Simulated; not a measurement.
**ZrCH₃+ (triplet): one geometry, many settings**

What do other methods and options give for ZrCH₃+ (triplet) at this geometry, and how long do they take?

Method: the settings change from run to run; program: unnamed code, Gaussian basis.

14 further runs of the same task are left out: 5 that didn't finish, 9 set aside as unsound or not needed.

## 1. The system

The geometry is a PBE0/def2-TZVP stationary point (not a proven minimum) of the parent state, kept for this charge and spin. No spin-orbit coupling is included. Elements past krypton take def2 core potentials.

5 atoms, charge 1, spin multiplicity 3.

Atoms are counted from 1 here; the program's logs count them from 0.

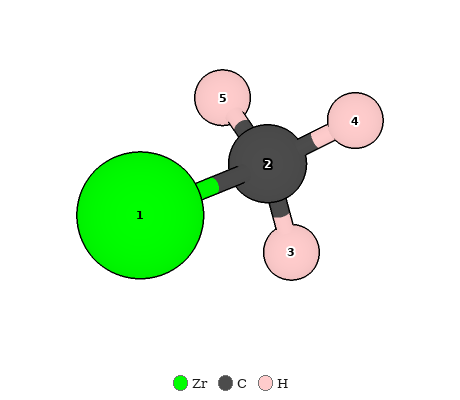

The geometry (zirconium green, carbon dark grey, hydrogen pink); atoms are numbered from 1 in the order of the file.

## 2. CCSD on ROHF/def2-mTZVP

Input file in.yaml:

```yaml
crystal:
  periodic: [false, false, false]
  atoms:
    - {symbol: Zr, position_ang: [0.000000, 0.000213, 0.316076]}
    - {symbol: C, position_ang: [0.000000, 0.003183, -1.842652]}
    - {symbol: H, position_ang: [-0.000116, -1.051188, -2.157485]}
    - {symbol: H, position_ang: [0.893681, 0.496882, -2.245935]}
    - {symbol: H, position_ang: [-0.893571, 0.497079, -2.245935]}
basis:
  gaussian: {orbitals: def2-mTZVP}
total_charge: 1
magnetization: {spin_polarized: false, initial_magnetization: 2}
correlation: {method: ccsd, electrons: outside_noble_gas, diis_vectors: 4}
scf: {omitted_lower_state_checks: [cluster_reference]}
```

Launch:

```
> dft run in.yaml --threads 1 --pin off --events-out ev --progress --plain --max-ram 2393MiB
```

Log (excerpt; [...] marks lines left out):

```text
Functional definition: HF
  name "HF"
  cite "Fock, Z. Phys. 61, 126 (1930) doi:10.1007/BF01340294"
  parent pbe
[...]
673 factors; integrals over basis functions are off by at most 1.1e-3 eV
[...]
mean field -2336.38400549 eV, -85.8605285437 hartree, gradient 5.1e-6 eV, S^2 2.000000; 15 other end points of the search recorded, 0 dependent functions left out
5 core orbitals not correlated: weight in the atoms' cores, before any rotation towards them, 0.996 or more for the frozen orbitals, at most 0.002 for the correlated occupied ones
reference -2336.38400549 eV, -85.8605285437 hartree; 6, 4 occupied and 50, 52 virtual orbitals, 673 factors
second order -4.52353012 eV of doubles, -0.01160340 eV of singles
cycle   1  -4.83260163 eV  change   -3.0e-1 eV  update   6.5e-2
[...]
cycle  21  -5.06141608 eV  change    9.0e-7 eV  update   1.2e-5
Total energy: -2341.44542157 eV, -86.0465321538 hartree
Checks for a lower state left out: cluster_reference
```

It took 5 s on 1 thread of Arm Neoverse V2, shared host.

From the report: correlation -5.0614 eV; T1 0.019; largest double amplitude 0.04.

## 3. CCSD on UHF/def2-SVP

in.yaml, as its differences from that of step 2:

```diff
@@ -9,6 +9,5 @@
 basis:
-  gaussian: {orbitals: def2-mTZVP}
+  gaussian: {orbitals: def2-SVP, fitting: {mean_field: def2-universal-jkfit}}
 total_charge: 1
-magnetization: {spin_polarized: false, initial_magnetization: 2}
-correlation: {method: ccsd, electrons: outside_noble_gas, diis_vectors: 4}
-scf: {omitted_lower_state_checks: [cluster_reference]}
+magnetization: {spin_polarized: true, initial_magnetization: 2}
+correlation: {method: ccsd, electrons: outside_noble_gas}
```

Same command.

Log (excerpt; [...] marks lines left out):

```text
Functional definition: HF
  name "HF"
  cite "Fock, Z. Phys. 61, 126 (1930) doi:10.1007/BF01340294"
  parent pbe
[...]
384 factors; integrals over basis functions are off by at most 2.4e-1 eV
[...]
mean field -2335.29364347 eV, -85.8204584785 hartree, gradient 2.2e-6 eV, S^2 2.023595; 37 other end points of the search recorded, 0 dependent functions left out
determinant -2335.29364347 eV, -85.8204584785 hartree, with singles and doubles -2340.85274016 eV, -86.0247515139 hartree
determinant -2335.29240248 eV, -85.8204128730 hartree, with singles and doubles -2340.85193018 eV, -86.0247217478 hartree
determinant -2334.96112690 eV, -85.8082387201 hartree, with singles and doubles -2340.48732802 eV, -86.0113228654 hartree
determinant -2334.80352372 eV, -85.8024469100 hartree, with singles and doubles -2340.33144967 eV, -86.0055944416 hartree
[...]
determinant -2335.29364347 eV, -85.8204584785 hartree, with singles and doubles -2340.85387593 eV, -86.0247932526 hartree
determinant -2335.29240248 eV, -85.8204128730 hartree, with singles and doubles -2340.85303864 eV, -86.0247624830 hartree
determinant -2334.96112690 eV, -85.8082387201 hartree, with singles and doubles -2340.45281346 eV, -86.0100544788 hartree
determinant -2334.80352372 eV, -85.8024469100 hartree, with singles and doubles -2340.33791841 eV, -86.0058321634 hartree
determinant -2334.79440988 eV, -85.8021119825 hartree, with singles and doubles -2340.32621849 eV, -86.0054021995 hartree
5 core orbitals not correlated: weight in the atoms' cores, before any rotation towards them, 0.996 or more for the frozen orbitals, at most 0.002 for the correlated occupied ones
reference -2335.29364347 eV, -85.8204584785 hartree; 6, 4 occupied and 49, 51 virtual orbitals, 384 factors
second order -4.97132520 eV of doubles, -0.00000000 eV of singles
cycle   1  -5.56023173 eV  change    7.3e-7 eV  update   4.0e-6
Total energy: -2340.85387520 eV, -86.0247932258 hartree
```

Wall time 42 s (1 thread of Arm Neoverse V2, shared host).

From the report: ⟨S²⟩ of the determinant 2.024 (pure triplet: 2.00); correlation -5.5602 eV; T1 0.019; largest double amplitude 0.03.

## 4. CCSD/def2-SVP

in.yaml, as its differences from that of step 3:

```diff
@@ -9,5 +9,7 @@
 basis:
-  gaussian: {orbitals: def2-SVP, fitting: {mean_field: def2-universal-jkfit}}
+  gaussian: {orbitals: def2-SVP}
 total_charge: 1
 magnetization: {spin_polarized: true, initial_magnetization: 2}
-correlation: {method: ccsd, electrons: outside_noble_gas}
+hamiltonian: {xc: {name: PBE0}}
+correlation: {method: ccsd, electrons: outside_noble_gas, diis_vectors: 12}
+scf: {lower_state_search: off}
```

Same command.

Log (excerpt; [...] marks lines left out):

```text
Functional definition: PBE0
  name "PBE0"
  cite "Adamo & Barone, J. Chem. Phys. 110, 6158 (1999) doi:10.1063/1.478522"
  cite "Perdew, Burke & Ernzerhof, Phys. Rev. Lett. 77, 3865 (1996) doi:10.1103/PhysRevLett.77.3865"
  parent pbe
[...]
634 factors; integrals over basis functions are off by at most 1.1e-3 eV
[...]
mean field -2353.85422412 eV, -86.5025472366 hartree, gradient 3.8e-6 eV, S^2 2.004923; 0 other end points of the search recorded, 0 dependent functions left out
5 core orbitals not correlated: weight in the atoms' cores, before any rotation towards them, 0.996 or more for the frozen orbitals, at most 0.002 for the correlated occupied ones
reference -2334.98837394 eV, -85.8092400304 hartree; 6, 4 occupied and 49, 51 virtual orbitals, 634 factors
second order -5.26548528 eV of doubles, -0.19343982 eV of singles
cycle   1  -5.58736122 eV  change   -1.4e-1 eV  update   7.2e-2
[...]
cycle  17  -5.80401756 eV  change    8.7e-6 eV  update   1.1e-5
Total energy: -2340.79239150 eV, -86.0225337414 hartree
Checks for a lower state left out: stability, starts, cluster_reference, orbital_swaps, neighbouring_geometries, increment
```

It took 4.1 s on 1 thread of Arm Neoverse V2, shared host.

From the report: ⟨S²⟩ of the determinant 2.005 (pure triplet: 2.00); correlation -5.8040 eV; T1 0.016; largest double amplitude 0.03. The orbitals are Kohn-Sham ones, so correlation energy and T1 don't compare with those on Hartree-Fock orbitals.

## 5. CCSD(T)/def2-SVP

in.yaml, as its differences from that of step 4:

```diff
@@ -12,4 +12,6 @@
 magnetization: {spin_polarized: true, initial_magnetization: 2}
-hamiltonian: {xc: {name: PBE0}}
-correlation: {method: ccsd, electrons: outside_noble_gas, diis_vectors: 12}
-scf: {lower_state_search: off}
+hamiltonian: {xc: {name: B3LYP}}
+correlation: {method: ccsd_t, electrons: outside_noble_gas}
+accuracy: high
+scf: {omitted_lower_state_checks: [cluster_reference]}
+output: {forces: true}
```

Launched as before.

Log (excerpt; [...] marks lines left out):

```text
Functional definition: B3LYP
  name "B3LYP"
  cite "Stephens, Devlin, Chabalowski & Frisch, J. Phys. Chem. 98, 11623 (1994) doi:10.1021/j100096a001"
  cite "Becke, Phys. Rev. A 38, 3098 (1988) doi:10.1103/PhysRevA.38.3098"
  cite "Lee, Yang & Parr, Phys. Rev. B 37, 785 (1988) doi:10.1103/PhysRevB.37.785"
  cite "Vosko, Wilk & Nusair, Can. J. Phys. 58, 1200 (1980) doi:10.1139/p80-159"
[...]
1374 factors; integrals over basis functions are off by at most 3.3e-9 eV
[...]
mean field -2356.05209282 eV, -86.5833174216 hartree, gradient 4.9e-8 eV, S^2 2.002953; 6 other end points of the search recorded, 0 dependent functions left out
5 core orbitals not correlated: weight in the atoms' cores, before any rotation towards them, 0.996 or more for the frozen orbitals, at most 0.003 for the correlated occupied ones
reference -2334.90443009 eV, -85.8061551508 hartree; 6, 4 occupied and 49, 51 virtual orbitals, 1374 factors
second order -5.31310862 eV of doubles, -0.24832691 eV of singles
cycle   1  -5.64744253 eV  change   -9.8e-2 eV  update   7.4e-2
[...]
cycle  48  -5.86974777 eV  change  -3.0e-10 eV  update  9.6e-10
perturbative correction -0.20310547 eV, -0.0074639884 hartree
[...]
Total energy: -2340.97728333 eV, -86.0293283910 hartree
Atom 0 at     0.000000     0.000213     0.316076 Å, force     0.000002     0.017780    -0.117602 eV/Å
Atom 1 at     0.000000     0.003183    -1.842652 Å, force    -0.000002    -0.014896     0.345935 eV/Å
Atom 2 at    -0.000116    -1.051188    -2.157485 Å, force    -0.000033    -0.296626    -0.081199 eV/Å
Atom 3 at     0.893681     0.496882    -2.245935 Å, force     0.284610     0.146840    -0.073568 eV/Å
Atom 4 at    -0.893571     0.497079    -2.245935 Å, force    -0.284577     0.146903    -0.073568 eV/Å
Dipole moment:    -0.000001    -0.009383     0.605996 e Å
Checks for a lower state left out: cluster_reference
```

Wall time 98 s (1 thread of Arm Neoverse V2, shared host); peak memory 0.53 GiB.

From the report: ⟨S²⟩ of the determinant 2.003 (pure triplet: 2.00); correlation -6.0729 eV; T1 0.018; largest double amplitude 0.03. The orbitals are Kohn-Sham ones, so correlation energy and T1 don't compare with those on Hartree-Fock orbitals.

## 6. All runs side by side

```tsv
level	correlated	functions	energy (eV)	time
CCSD on ROHF/def2-mTZVP	outside noble gas	61	-2341.4454	5 s
CCSD on UHF/def2-SVP	outside noble gas	60	-2340.8539	42 s
CCSD/def2-SVP (on PBE0 orbitals)	outside noble gas	60	-2340.7924	4.1 s
CCSD(T)/def2-SVP (on B3LYP orbitals)	outside noble gas	60	-2340.9773	98 s
```

## 7. Results

| quantity | value |
| --- | --- |
| runs | 4 |
| quickest | CCSD/def2-SVP (on PBE0 orbitals), 4.1 s |
| slowest | CCSD(T)/def2-SVP (on B3LYP orbitals), 98 s |

In words: Total energies in different bases, with other cores or another treatment of relativity can't be set against each other. CCSD(T)/def2-SVP (on B3LYP orbitals) took 24 times as long as CCSD/def2-SVP (on PBE0 orbitals); the jobs differ in more than the method.
